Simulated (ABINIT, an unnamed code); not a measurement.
# Excitons of Mg3ZnO4 (Pm-3m): kernels and approximations, part 2 of 3

Aim: the absorption spectrum of Mg3ZnO4 (Pm-3m) with electron-hole interaction, and what each part of the kernel does.

ABINIT 10.8.3 and the unnamed code; PBEsol and many-body steps on it, plane waves. Known limits of the many-body steps: not at the basis limit; d shell near the gap, gap tends to lie low; coarse k mesh; bindings not settled in the k mesh.

So far. Step 5 (Excitons): The lowest state lies at 4.035 eV, 0.964 eV under the direct gap. Step 6 (Triplet (no exchange term)): The lowest triplet lies at 3.994 eV; without spin-orbit coupling triplets are dark, so no spectrum is read.

## 7. Beyond Tamm-Dancoff

Level of this step: Bethe-Salpeter equation on PBEsol with a scissors shift, plane waves, norm-conserving pseudopotentials (ABINIT).

run.abi reads:

```
acell 3*1.0 Angstrom
rprim 
  4.280077750000 0.000000000000 0.000000000000
  0.000000000000 4.280077750000 0.000000000000
  0.000000000000 0.000000000000 4.280077750000
ntypat 3
znucl 12 30 8
natom 8
typat 1 1 1 2 3 3 3 3
xred 
  0.000000000000 0.500000000000 0.500000000000
  0.500000000000 0.000000000000 0.500000000000
  0.500000000000 0.500000000000 0.000000000000
  0.000000000000 0.000000000000 0.000000000000
  0.500000000000 0.000000000000 0.000000000000
  0.500000000000 0.500000000000 0.500000000000
  0.000000000000 0.000000000000 0.500000000000
  0.000000000000 0.500000000000 0.000000000000
pp_dirpath "pseudos"
pseudos "Mg.upf, Zn.upf, O.upf"
ecut 38
ngkpt 2 2 2
nshiftk 1
shiftk 0 0 0
kptopt 1
chksymbreak 0
istwfk *1
occopt 1
irdwfk 1
optdriver 99
bs_calctype 1
mbpt_sciss 1.907 eV
bs_loband 29
nband 39
bs_exchange_term 1
bs_coulomb_term 11
bs_coupling 1
bs_algorithm 1
bs_freq_mesh 0 9 0.05 eV
zcut 0.15 eV
ecuteps 3.6
ecutwfn 19
inclvkb 2
irdscr 1
indata_prefix "in"
outdata_prefix "out"
tmpdata_prefix "tmp"
```

The run is started by

```sh
$ OMP_NUM_THREADS=1 mpirun -n 4 abinit run.abi > log
```

Numbers of over 12 decimals in the logs are rounded to 6 here.

Output:

```text
.Version 10.8.3 of ABINIT. v10.8.2 released Aug 2026.

 Symmetries : space group Pm -3 m (#221); Bravais cP (primitive cubic)
[... echo of the input left out ...]
== DATASET  1 ==================================================================
-   mpi_nproc: 4, omp_nthreads: 1 (-1 if OMP is not activated)

--- !DatasetInfo
iteration_state: {dtset: 1, }
dimensions: {natom: 8, nkpt: 4, mband: 39, nsppol: 1, nspinor: 1, nspden: 1, mpw: 2176, }
cutoff_energies: {ecut:  19.0, pawecutdg:  -1.0, }
electrons: {nelect:   7.40000000E+01, charge:   0.00000000E+00, occopt:   1.00000000E+00, tsmear:   1.00000000E-02, }

 Exciton: Calculation of dielectric properties by solving the Bethe-Salpeter equation
 in frequency domain and reciprocal space on a transitions basis set.
 Based on a program developed by L. Reining, V. Olevano, F. Sottile,
 S. Albrecht, and G. Onida. Incorporated in ABINIT by M. Giantomassi.

.Using double precision arithmetic ; gwpc =  8

[... cell and pseudopotentials left out ...]
--------------------------------------------------------------------------------

 ==== K-mesh for the wavefunctions ====
 Number of points in the irreducible wedge :     4
[... list of points left out ...]
 Together with 48 symmetry operations and time-reversal symmetry
 yields     8 points in the full Brillouin Zone.

 ==== Q-mesh for the screening function ====
 Number of points in the irreducible wedge :     4
[... list of points left out ...]
 Together with 48 symmetry operations and time-reversal symmetry
 yields     8 points in the full Brillouin Zone.

 vcoul_init : cutoff-mode = AUXILIARY_FUNCTION
 q-points for optical limit:   1
     1)      0.000010    0.000020    0.000030
 setmesh: FFT mesh size selected  =    24x   24x   24
          total number of points  =        13824
[...]
q = (  1.287273  0.000000  0.000000) [r.l.u.]
 q = (  0.000000  1.287273  0.000000) [r.l.u.]
 q = (  0.000000  0.000000  1.287273) [r.l.u.]
 q = (  1.287273  0.000000  0.000000) [r.l.u.]
 q = (  0.000000  1.287273  0.000000) [r.l.u.]
 q = (  0.000000  0.000000  1.287273) [r.l.u.]
 Number of electrons calculated from density =   73.7160; Expected =   74.0000
 average of density, n =  0.139319
 r_s =    1.1966
 omega_plasma =   36.0048 [eV]

. Writing resonant excitonic Hamiltonian on file out_BSR; file size=   0.00 [Gb].
. Writing coupling excitonic Hamiltonian on file out_BSC; file size=   0.00 [Gb].
. Direct diagonalization of the full excitonic Hamiltonian, Matrix size= 288
. Using LAPACK sequential version to solve FHv = ev with H positive definite.
 First excitonic eigenvalue:    4.04 [eV].
 Last  excitonic eigenvalue:   11.83 [eV].

 GW  direct gap       5.00  0.00 [eV]
 EXC direct gap       4.04  0.00 [eV]
 EXC binding energy   0.96  0.00 [eV]

 Excitonic eigenvalues up to the GW energy gap [eV]
145 (  4.04  0.00)
146 (  4.04  0.00)
147 (  4.04  0.00)

 Macroscopic dielectric function:
 omega [eV] <KS_RPA_nlf>  <GW_RPA_nlf>  <BSE>
   0.0000   2.9443   0.0000   2.3445   0.0000   2.6580  -0.0000
   0.0500   2.9446   0.0020   2.3446   0.0005   2.6582   0.0011
   0.1000   2.9456   0.0040   2.3449   0.0011   2.6587   0.0021
[...]
0.4000   2.9657   0.0165   2.3503   0.0043   2.6694   0.0087
   0.4500   2.9715   0.0187   2.3518   0.0049   2.6725   0.0098

 Writing KS-RPA macroscopic dielectric function without local fields to file: out_RPA_NLF_MDF
 Writing GW-RPA macroscopic dielectric function without local fields to file: out_GW_NLF_MDF
 Writing EXC Macroscopic dielectric function to file: out_EXC_MDF

== END DATASET(S) ==============================================================
================================================================================

 -outvars: echo values of variables after computation  --------
           etotal      0.0000000000E+00
            nband          39
             nkpt           4
          spgroup         221
 [... the other variables as echoed above ...]

 Calculation completed.
```

Numbers from this step:

```
direct gap of the transition levels              : 4.999 eV
transitions in the window                        : 144
lowest state                                     : 4.04 eV
binding of the lowest state below the direct gap : 0.9588 eV
Coulomb term of one mesh cell                    : 1.080 eV
```

The binding is 0.89 times the screened Coulomb term of one mesh cell (1.08 eV), so it is not shown settled.

The lowest state lies at 4.040 eV, 0.959 eV under the direct gap.

The ε₂ has structure finer than the step of the table below, so its rows give means over 0.5 eV, whole bins alone (the curve runs from 0 to 9 eV). Peaks (eV: height): BSE 4.05: 13.0, 6.95: 3.62, 8.05: 5.35; no electron-hole interaction 5.00: 11.4, 8.00: 3.14; Kohn-Sham, no shift 3.10: 11.4, 6.10: 3.11, 7.60: 5.07.

Mean over the three Cartesian directions of q; broadening 0.15 eV; transition window only. Limits: finite bands, cutoff and mesh; d shell near the gap, gap tends to lie low; coarse k mesh; exciton not shown settled in the k mesh. ε₂ against photon energy; means over each step:

```csv
photon energy (eV),BSE,no electron-hole interaction,"Kohn-Sham, no shift"
0.5,0.0110,0.00547,0.0212
1.0,0.0241,0.0115,0.0496
1.5,0.0421,0.0190,0.0999
2.0,0.0715,0.0291,0.226
2.5,0.130,0.0444,0.824
3.0,0.290,0.0708,6.72
3.5,1.14,0.126,1.89
4.0,7.97,0.281,0.498
4.5,1.70,1.20,1.06
5.0,0.557,7.04,0.327
5.5,1.14,1.24,0.369
6.0,0.349,0.524,1.94
6.5,0.595,1.02,1.00
7.0,2.39,0.291,2.56
7.5,1.26,0.473,3.91
8.0,3.74,2.03,3.48
8.5,2.93,1.05,1.46
```

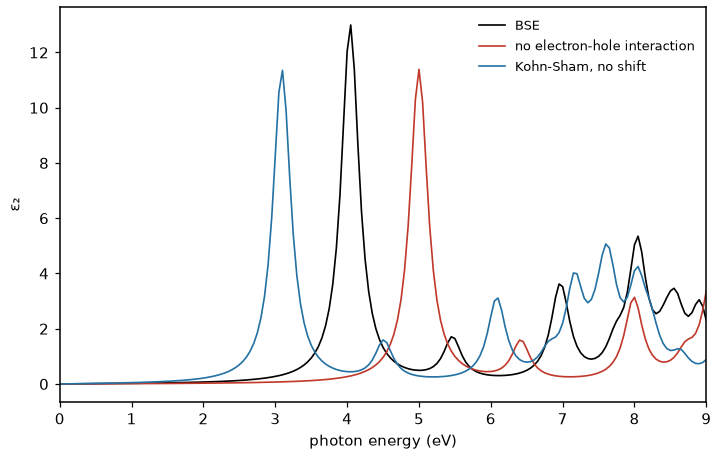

ε₂ against photon energy.

## 8. Dielectric constant by perturbation theory

This step: unnamed code; DFT, PBEsol, linear response to an electric field, plane waves, PAW.

ε∞ sets how strongly the crystal screens. Perturbation theory gives it with local fields and without a sum over empty bands.

input.yaml reads:

```yaml
crystal:
  lattice:
    - [4.28007775, 0.0, 0.0]
    - [0.0, 4.28007775, 0.0]
    - [0.0, 0.0, 4.28007775]
  atoms:
    - { symbol: Mg, position: [0.0, 0.5, 0.5] }
    - { symbol: Mg, position: [0.5, 0.0, 0.5] }
    - { symbol: Mg, position: [0.5, 0.5, 0.0] }
    - { symbol: Zn, position: [0.0, 0.0, 0.0] }
    - { symbol: O, position: [0.5, 0.0, 0.0] }
    - { symbol: O, position: [0.5, 0.5, 0.5] }
    - { symbol: O, position: [0.0, 0.0, 0.5] }
    - { symbol: O, position: [0.0, 0.5, 0.0] }
kpoints:
  mp_grid: { grid: [6, 6, 6] }
hamiltonian:
  xc: pbesol
scf:
  occupations: { method: fixed }
dielectric: {}
```

The run is started by

```sh
$ dft run input.yaml --threads 4 --pin off --max-ram 7372MiB --backend cpu --events-out ev --progress --plain --runs-dir out
```

Output:

```text
Engine: dft, aarch64-unknown-linux-gnu
Pseudopotentials: kind: paw
Pseudopotential: Mg, paw, valence charge 10, recommended cutoff 420 eV (normal), Mg.paw
Pseudopotential: Zn, paw, valence charge 12, recommended cutoff 420 eV (normal), Zn.paw
Pseudopotential: O, paw, valence charge 6, recommended cutoff 420 eV (normal), O.paw
Functional definition: PBEsol
  exchange = pbesol_x
  correlation = pbesol_c
[...]
site 4:
[...]
site 5:
[...]
site 6:
[...]
0.00000    0.00000   -2.54027
    site 7:
        -1.95798   -0.00000    0.00000
         0.00000   -2.54027    0.00000
        -0.00000    0.00000   -1.95798
  Z* charge neutrality: 4.550e-3 e pre-enforcement
  solved inside a basis spanned on kpoints, on 6×6×6 k-points, its susceptibility summed on 10×10×10: ε∞ is read to err by 1.1e-2, Z* by 1.4e-2 e (field_mesh: kpoints solves on kpoints); Z* is corrected for what the basis lacks
[key lines of the parts left out:]
SCF converged after 10 iterations
Free energy (F): -11269.520954 eV
Fermi energy:    8.747729 eV
```

It took 25 s on 4 threads; peak memory 0.78 GiB.

The field response gives a mean ε∞ of 3.87, which the model screening below takes as its input.

## 9. Model screening

This step: ABINIT 10.8.3; Bethe-Salpeter equation on PBEsol with a scissors shift, plane waves, norm-conserving pseudopotentials.

run.abi, as its differences from that of step 7:

```diff
@@ -32,9 +32,9 @@
 mbpt_sciss 1.907 eV
-bs_loband 29
-nband 39
+bs_loband 24
+nband 41
 bs_exchange_term 1
-bs_coulomb_term 11
-bs_coupling 1
-bs_algorithm 1
-bs_freq_mesh 0 9 0.05 eV
+bs_coulomb_term 21
+bs_coupling 0
+bs_algorithm 2
+bs_freq_mesh 0 11 0.1 eV
 zcut 0.15 eV
@@ -43,3 +43,6 @@
 inclvkb 2
-irdscr 1
+mdf_epsinf 3.87
+irdden 1
+bs_haydock_niter 300
+bs_haydock_tol -0.02 0
 indata_prefix "in"
```

The run is started by

```sh
$ OMP_NUM_THREADS=1 mpirun -n 4 abinit run.abi > log
```

Output:

```text
.Version 10.8.3 of ABINIT. v10.8.2 released Aug 2026.

 Symmetries : space group Pm -3 m (#221); Bravais cP (primitive cubic)
[... echo of the input left out ...]
== DATASET  1 ==================================================================
-   mpi_nproc: 4, omp_nthreads: 1 (-1 if OMP is not activated)

--- !DatasetInfo
iteration_state: {dtset: 1, }
dimensions: {natom: 8, nkpt: 4, mband: 41, nsppol: 1, nspinor: 1, nspden: 1, mpw: 2176, }
cutoff_energies: {ecut:  19.0, pawecutdg:  -1.0, }
[...]
0.1000   3.5229   0.0043   2.8183   0.0012   3.3428   0.0028
   0.2000   3.5271   0.0085   2.8195   0.0024   3.3456   0.0055
[...]
0.8000   3.6166   0.0382   2.8440   0.0100   3.4024   0.0237
   0.9000   3.6439   0.0444   2.8511   0.0114   3.4193   0.0272

== END DATASET(S) ==============================================================
================================================================================

 -outvars: echo values of variables after computation  --------
           etotal      0.0000000000E+00
            nband          41
             nkpt           4
          spgroup         221
 [... the other variables as echoed above ...]

 Calculation completed.
```

Numbers from this step:

```yaml
direct_gap_of_the_transition_levels: 4.999 eV
transitions_in_the_window: 448
coulomb_term_of_one_mesh_cell: 1.235 eV
```

The ε₂ has structure finer than the step of the table below, so its rows give means over 1 eV, whole bins alone (the curve runs from 0 to 10.9 eV). Peaks (eV: height): BSE 3.9: 13.8, 6.8: 6.64, 7.9: 7.45, 8.4: 6.50; no electron-hole interaction 5.0: 11.4, 8.0: 4.66, 9.5: 8.50; Kohn-Sham, no shift 3.1: 11.4, 6.1: 4.62, 7.6: 8.54, 10.8: 3.11.

Mean over the three Cartesian directions of q; broadening 0.15 eV; transition window only. Limits: finite bands, cutoff and mesh; d shell near the gap, gap tends to lie low; coarse k mesh; exciton not shown settled in the k mesh. Table of ε₂ by photon energy; means over each step:

```csv
photon energy (eV),BSE,no electron-hole interaction,"Kohn-Sham, no shift"
1,0.0320,0.0130,0.0547
2,0.0996,0.0325,0.275
3,0.570,0.0789,4.36
4,5.31,0.353,0.768
5,1.00,4.40,0.564
6,0.694,0.795,1.96
7,3.03,0.481,2.96
8,5.27,2.01,5.16
9,2.08,3.56,1.82
10,1.28,4.61,1.66
```

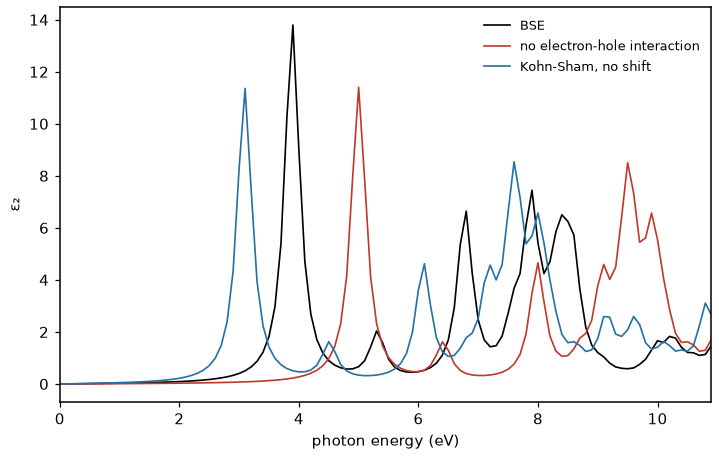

ε₂, plotted against photon energy.

## 10. Empty states on the mesh, 4×4×4 mesh, 57 bands

This step: DFT, PBEsol, plane waves, norm-conserving pseudopotentials.

run.abi, as its differences from that of step 9:

```diff
@@ -21,28 +21,15 @@
 ecut 38
-ngkpt 2 2 2
+ngkpt 4 4 4
 nshiftk 1
-shiftk 0 0 0
-kptopt 1
+shiftk 0.11 0.21 0.31
+kptopt 3
 chksymbreak 0
+iscf -2
+irdden 1
 istwfk *1
-occopt 1
-irdwfk 1
-optdriver 99
-bs_calctype 1
-mbpt_sciss 1.907 eV
-bs_loband 24
-nband 41
-bs_exchange_term 1
-bs_coulomb_term 21
-bs_coupling 0
-bs_algorithm 2
-bs_freq_mesh 0 11 0.1 eV
-zcut 0.15 eV
-ecuteps 3.6
-ecutwfn 19
-inclvkb 2
-mdf_epsinf 3.87
-irdden 1
-bs_haydock_niter 300
-bs_haydock_tol -0.02 0
+nband 57
+nbdbuf 4
+tolwfr 1e-09
+nstep 60
+prtvol 0
 indata_prefix "in"
```

Output:

```text
.Version 10.8.3 of ABINIT. v10.8.2 released Aug 2026.

 Symmetries : space group Pm -3 m (#221); Bravais cP (primitive cubic)
[... echo of the input left out ...]
== DATASET  1 ==================================================================
-   mpi_nproc: 4, omp_nthreads: 1 (-1 if OMP is not activated)

--- !DatasetInfo
iteration_state: {dtset: 1, }
dimensions: {natom: 8, nkpt: 64, mband: 57, nsppol: 1, nspinor: 1, nspden: 1, mpw: 5943, }
cutoff_energies: {ecut:  38.0, pawecutdg:  -1.0, }
[...]
0.51415    0.52064    0.52163    0.52212    0.60967    0.60977    0.61018    0.73751
   0.76112    0.76411    0.78793    0.79305    0.79548    0.82308    0.82705    0.82939
   0.89114
 prteigrs : prtvol=0 or 1, do not print more k-points.

== END DATASET(S) ==============================================================
================================================================================

 -outvars: echo values of variables after computation  --------
            nband          57
             nkpt          64
          spgroup         221
 [... the other variables as echoed above ...]

 Calculation completed.
```

Numbers from this step:

```
gap                                                           : 2.415 eV
k of the valence top                                          : -0.4725, -0.4475, 0.0775
k of the conduction bottom                                    : 0.0275, 0.0525, 0.0775
least direct gap                                              : 3.366 eV
k points computed                                             : 64
lowest point of the top converged band, above the valence top : 14.95 eV
```

On this mesh the gap is 2.415 eV.

## 11. Denser, shifted k mesh (4×4×4)

This step: Bethe-Salpeter equation on PBEsol with a scissors shift, plane waves, norm-conserving pseudopotentials.

run.abi, as its differences from that of step 10:

```diff
@@ -26,10 +26,23 @@
 chksymbreak 0
-iscf -2
+istwfk *1
+occopt 1
+irdwfk 1
+optdriver 99
+bs_calctype 1
+mbpt_sciss 1.907 eV
+bs_loband 24
+nband 41
+bs_exchange_term 1
+bs_coulomb_term 21
+bs_coupling 0
+bs_algorithm 2
+bs_freq_mesh 0 11 0.1 eV
+zcut 0.15 eV
+ecuteps 3
+ecutwfn 19
+inclvkb 2
+mdf_epsinf 3.87
 irdden 1
-istwfk *1
-nband 57
-nbdbuf 4
-tolwfr 1e-09
-nstep 60
-prtvol 0
+bs_haydock_niter 300
+bs_haydock_tol -0.02 0
 indata_prefix "in"
```

Output:

```text
.Version 10.8.3 of ABINIT. v10.8.2 released Aug 2026.

 Symmetries : space group Pm -3 m (#221); Bravais cP (primitive cubic)
[... echo of the input left out ...]
== DATASET  1 ==================================================================
-   mpi_nproc: 4, omp_nthreads: 1 (-1 if OMP is not activated)

--- !DatasetInfo
iteration_state: {dtset: 1, }
dimensions: {natom: 8, nkpt: 64, mband: 41, nsppol: 1, nspinor: 1, nspden: 1, mpw: 2106, }
cutoff_energies: {ecut:  19.0, pawecutdg:  -1.0, }
[...]
0.1000   2.7721   0.0014   2.3843   0.0006   2.7239   0.0011
   0.2000   2.7734   0.0027   2.3848   0.0011   2.7250   0.0023
[...]
0.8000   2.8013   0.0115   2.3962   0.0046   2.7480   0.0094
   0.9000   2.8095   0.0131   2.3995   0.0052   2.7546   0.0106

== END DATASET(S) ==============================================================
================================================================================

 -outvars: echo values of variables after computation  --------
           etotal      0.0000000000E+00
            nband          41
             nkpt          64
          spgroup         221
 [... the other variables as echoed above ...]

 Calculation completed.
```

This step gave:

```
direct gap of the transition levels : 5.272 eV
transitions in the window           : 3584
Coulomb term of one mesh cell       : 0.6177 eV
```

## 12. Empty states on the mesh, 4×4×4 mesh, 57 bands

This step: DFT, PBEsol, plane waves, norm-conserving pseudopotentials.

run.abi, as its differences from that of step 11:

```diff
@@ -26,23 +26,10 @@
 chksymbreak 0
+iscf -2
+irdden 1
 istwfk *1
-occopt 1
-irdwfk 1
-optdriver 99
-bs_calctype 1
-mbpt_sciss 1.907 eV
-bs_loband 24
-nband 41
-bs_exchange_term 1
-bs_coulomb_term 21
-bs_coupling 0
-bs_algorithm 2
-bs_freq_mesh 0 11 0.1 eV
-zcut 0.15 eV
-ecuteps 3
-ecutwfn 19
-inclvkb 2
-mdf_epsinf 3.87
-irdden 1
-bs_haydock_niter 300
-bs_haydock_tol -0.02 0
+nband 57
+nbdbuf 4
+tolwfr 1e-09
+nstep 60
+prtvol 0
 indata_prefix "in"
```

Output:

```text
.Version 10.8.3 of ABINIT. v10.8.2 released Aug 2026.

 Symmetries : space group Pm -3 m (#221); Bravais cP (primitive cubic)
[... echo of the input left out ...]
== DATASET  1 ==================================================================
-   mpi_nproc: 4, omp_nthreads: 1 (-1 if OMP is not activated)

--- !DatasetInfo
iteration_state: {dtset: 1, }
dimensions: {natom: 8, nkpt: 64, mband: 57, nsppol: 1, nspinor: 1, nspden: 1, mpw: 5943, }
cutoff_energies: {ecut:  38.0, pawecutdg:  -1.0, }
[...]
0.51415    0.52064    0.52163    0.52212    0.60967    0.60977    0.61018    0.73751
   0.76112    0.76411    0.78793    0.79305    0.79548    0.82308    0.82705    0.82939
   0.89114
 prteigrs : prtvol=0 or 1, do not print more k-points.

== END DATASET(S) ==============================================================
================================================================================

 -outvars: echo values of variables after computation  --------
            nband          57
             nkpt          64
          spgroup         221
 [... the other variables as echoed above ...]

 Calculation completed.
```

This step gave:

```yaml
gap: 2.415 eV
k_of_the_valence_top: -0.4725, -0.4475, 0.0775
k_of_the_conduction_bottom: 0.0275, 0.0525, 0.0775
least_direct_gap: 3.366 eV
k_points_computed: 64
lowest_point_of_the_top_converged_band_above_the_valence_top: 14.95 eV
```

On this mesh the gap is 2.415 eV.

(Part 2 of 3 ends here.)

[Paths, hosts, dates, memory and timing lines, banners, echoed tables and standing remarks are left out of the program output.]

[Logs are printed without paths, hosts, clocks, repeated set-up lines and the standing remarks that a program may print on its own settings, such as how far it seeks lower states.]

[Runs of the session that timed out or met a known fault of the program may be left out.]

[Hosts, paths, dates, database ids (printed as entryN), source tags and the programs' standing remarks are cut or masked in the printed files.]

[G0W0 gaps are taken among the corrected bands and points alone; a level outside them can change the order at an edge.]

[Where the unnamed code stands beside ABINIT at settings called matched, ABINIT's density can come from a denser mesh and the files from another edition; pairs whose starting gaps differed by over 0.03 eV were left out, so agreement reads better than it is.]
